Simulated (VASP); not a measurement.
# Density of states of MgH₁₂Cl₂O₆

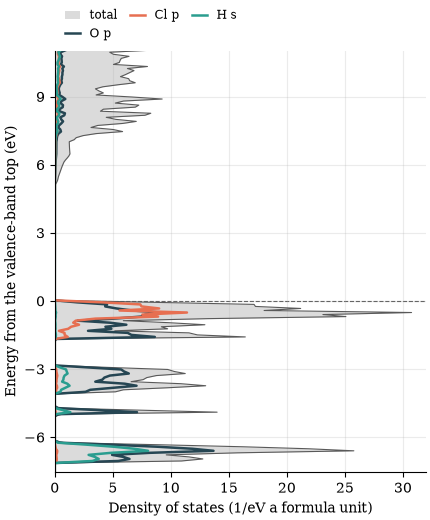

MgH₁₂Cl₂O₆, monoclinic, space group C2/m (No. 12), with a = 9.663 Å, b = 6.900 Å, c = 6.062 Å and β = 94.0°. Calculated in VASP with the PBEsol functional (7 × 7 × 7 k-points). Zero is the top of the valence band.

Between 0 and 5.02 eV the mesh has no states: that is the gap. The filled states reach without a break from zero down to about −1.7 eV and hold 24 electrons a formula unit; taken together they are a mix of O p (35 %) and Cl p (30 %). Below them, between −4.0 and −2.9 eV, lie states for 10 electrons: mostly O p (about 55 %). Below them, between −5.0 and −4.7 eV, lie states for 2 electrons: mainly O p (about 50 %). The run's other 28 electrons a formula unit lie deeper. PBEsol as a rule gives too small a gap, so the measured one is probably larger. Shares are parts of the total, and like the curves by orbital they count only what lies inside spheres round the atoms.

Run time: 2.5 min on 8 MPI ranks of Intel Xeon 6975P-C (Granite Rapids), shared host (VASP, SCF and DOS, PBEsol, MgH12Cl2O6, 21 atoms, k-mesh 7×7×7, cutoff 520 eV).
